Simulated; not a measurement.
# Al_Si in SiC (P6_3mc): charge-transition levels and formation energies, part 2 of 2

Wanted: the transition levels of a substitutional impurity in SiC (P6_3mc), from a cell of 108 host atoms with 1 Si taken out and 1 Al put in.

Place-levels on r2SCAN runs: charge-transition levels and formation energies with image-charge correction and potential alignment at the atomic sites; PAW set soft_1.

So far: The starting structure; Charge states; place-levels, r2SCAN.

## Step 3: place-levels, r2SCAN (continued)

Levels between the charges placed, in eV above the valence top:

```
        gap (eV)  (+1/0)  (0/−1)
r2SCAN      2.37   -0.03    0.08
```

Corrections by state:

```csv
charge,moment (μB),image terms and alignment (eV),band filling (eV),ε used,"over the lowest of its charge, as the program ranks them, band filling apart (eV)"
+1,0.0,0.007,-0.159,"principal values (10.43, 10.43, 10.95)",0.000
0,1.0,0.000,-,-,0.000
−1,0.0,0.181,-,"principal values (10.43, 10.43, 10.95)",0.000
+1,2.0,0.018,-,"principal values (10.43, 10.43, 10.95)",0.058
```

The charged structures listed were also run neutral, and place-levels reads from each pair, by the potential or the spins, how wide the charge is by which they differ; that can be the carrier of either run.

```csv
charge,rms radius (Å),spread where it is widest against the cell (Å),wide from (Å),reading
+1,6.5,2.89,1.39,wide
−1,5.0,2.62,1.39,wide
```

The neutral runs of these pairs need not share the spin of the lowest neutral state, and very wide values only mean spread over the cell.

From the program's caveats on the states, each cut to its opening words:

- charge +1: it parts from the run at its places by a charge that spreads by about 2.9 Å along one vector (1.4 Å or more is wide), by its potential at epsilon [7.09, 7.09, [...]
- charge +1: a band-filling correction moves a carrier to the host's band edge, which changes its energy by -0.159 eV
- charge +1: its alignment with the host at atomic sites is doubtful: the mean over the far sites moves by +0.0905 eV from their farther parts to their nearer, more than [...]
- charge +1: the host's ions (past the first shell or, of a walk that freed a part, those that it held) aren't shown at rest: they stand up to 0.025 Å off their sites, 0.25 [...]
- charge +1: its sublattices stand up to 0.0166 Å off the host's, which by the two runs' forces adds about +0.03 eV to its energy against the host's, and moves the band [...]
- charge 0 (1 μB): its moments are held at its close (magnetization.spin_locking), by a field of 0.029 eV a Bohr magneton, and its energy and levels are of the state that this [...]
- charge 0 (1 μB), +1 (2 μB): flagged: stability check not made
- charge −1: how wide its charge is, is not read beside other atoms or cores, and a band state would take no correction
- charge +1 (2 μB): it parts from the run at its places by a charge that spreads by about 5.3 Å along one vector (2.6 Å or more is wide), by its potential at epsilon [7.09, 7.09, [...]
- charge +1 (2 μB): its alignment with the host at atomic sites is doubtful: the mean over the far sites moves by +0.1029 eV from their farther parts to their nearer, more than [...]
- charge +1 (2 μB): the host's ions (past the first shell or, of a walk that freed a part, those that it held) aren't shown at rest: they stand up to 0.020 Å off their sites, 0.35 [...]
- charge +1 (2 μB): its moments are held at its close (magnetization.spin_locking), by a field of 0.067 eV a Bohr magneton, and its energy and levels are of the state that this [...]

Chemical potentials of the elements' reference phases, run alike. Formation energy by charge state (elemental references; gap 2.37 eV):

```csv
charge,at valence top (eV),at conduction bottom (eV),correction included (eV)
+1,1.87,4.23,-0.15
0,1.83,1.83,0.00
−1,1.91,-0.46,0.18
```

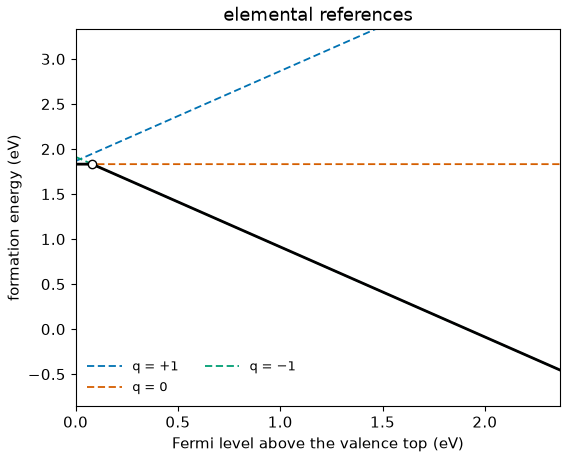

Formation energy against Fermi level; the thick line follows the lowest charge state and circles mark the transition levels.

The charge transition levels (eV, zero at the valence-band top of the host):

```
       conduction bottom  valence top
Al_Si               2.37         0.00
```

```
        level  energy (eV)
Al_Si  (+1/0)        -0.03
Al_Si  (0/−1)         0.08
```

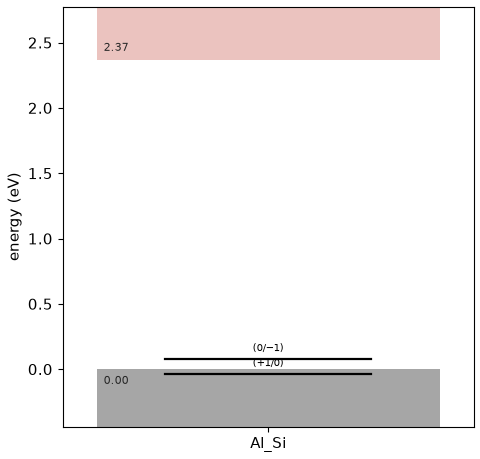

Charge transition levels. Shaded: valence and conduction bands.

## Step 4: The same at the relaxations' own k-points

The relaxations' own energies give the levels at their sampling, for comparison.

The input, levels.relax_mesh.yaml:

```yaml
host:
  run: host.relax.run
states: [qm1.relax.run, q0_M1.relax.run, qp1.relax.run, qp1_M2.relax.run]
chemical_potentials:
  Si:
    energy: -639.06578
    dataset: <sha256 of the dataset>
  Al:
    energy: -540.418346
    dataset: <sha256 of the dataset>
```

The run is started by

```sh
$ dft place-levels levels.relax_mesh.yaml -- --threads 4 --pin off --max-ram 15073MiB
```

Log:

```text
(+1/0) 0.000 eV above the valence edge (-0.299 eV without the band-filling correction), 2.378 eV under the conduction edge
(0/-1) 0.010 eV above the valence edge, 2.368 eV under the conduction edge
formation energy of charge +1: +1.944 eV with the Fermi level at the valence edge
formation energy of charge 0: +1.944 eV with the Fermi level at the valence edge
formation energy of charge -1: +1.954 eV with the Fermi level at the valence edge
  edges by r2scan, gap 2.378 eV; the host is sampled to repeats of 16.00 Å
[... the lines on each state left out ...]
```

Wall time 0.19 s (4 threads of Arm Neoverse V1, shared host).

Levels between neighbouring charges, in eV above the valence top:

```
                        gap (eV)  (+1/0)  (0/−1)
one point at (¼, ¼, ¼)      2.38    0.00    0.01
  a 2×2×2 shifted mesh      2.37   -0.03    0.08
```

Going from one point at (¼, ¼, ¼) to a 2×2×2 shifted mesh moves the levels that carry no band-filling term by up to 0.07 eV and formation energies against the elements by up to 0.11 eV; band-filling terms, which differ between samplings, are in these energies.

## Step 5: Results

```
gap of the host                                                             : 2.37 eV (r2SCAN)
level (plus 1/0)                                                            : 0.03 eV below the valence top (-0.19 eV above the valence top without the band-filling term)
level (0/minus 1)                                                           : 0.08 eV above the valence top
lowest of the charges placed, just above the valence top (0.02 eV)          : 0
lowest of the charges placed, just below the conduction bottom (0.02 eV)    : −1
lowest formation energy at mid-gap of the charges run, elemental references : 0.73 eV
```

What this shows: Of the charges placed (−1, 0 and +1), the lowest changes at 0.08 eV (0/−1) above the valence top, in a gap of 2.37 eV. (0/−1) lies nearer to a band edge than the share of the finite-size correction in it (0.18 eV), and that correction holds for a localised charge alone. (0/−1) lies 0.08 eV from a band edge, less than the doubt on such levels. Charges below −1 were not placed, so these runs say nothing of levels that involve them. States placed: +1 at 0 μB and 2 μB; 0 at 1 μB; −1 at 0 μB. Other spin states or structures, where not listed, weren't placed. The program finds carriers beyond a band edge of the host and adds a band-filling term at charge +1 (-0.16 eV); steps to such a charge show no bound level, and a defect level inside a band would be read the same way. Al is taken at its element; compounds, which aren't counted here, bound the chemical potentials and would shift these formation energies. Going from one point at (¼, ¼, ¼) to a 2×2×2 shifted mesh moves the levels that carry no band-filling term by up to 0.07 eV and formation energies against the elements by up to 0.11 eV; band-filling terms, which differ between samplings, are in these energies. The program doubts the alignment of potentials for at least one state, a sign that the cell is small. Limits: r2SCAN makes the gap too small and tends to spread out bound carriers; force components of up to 0.39 eV/Å remain in a run at the final settings.

Computed beside measured:

| quantity | measured | r2SCAN |
| --- | --- | --- |
| band gap (least gap of the host) (eV) | 3.03 | 2.37 (-0.66 eV) |

Measured values from arxiv:1806.04908 (2018).

Verdict: The band gap is off by -0.66 eV: a clear miss. Local and semilocal functionals usually give gaps below the measured ones. Zero-point and thermal motion shift the measured gap.

[Logs are printed without paths, hosts, clocks, repeated set-up lines and the standing remarks that a program may print on its own settings, such as how far it seeks lower states.]

[Hosts, paths, dates, database ids (printed as entryN), source tags and the programs' standing remarks are cut or masked in the printed files.]

[Where a table of states has a column of steps, it counts the stored structures, which are thinned; the runs took as many ionic steps or more.]

[A defect's name tells the site on which it was built; relaxed atoms can leave that site.]

[For some hosts the program warned that the k-mesh of the response run may be too coarse for force constants and the static dielectric constant; such warnings are not shown here.]
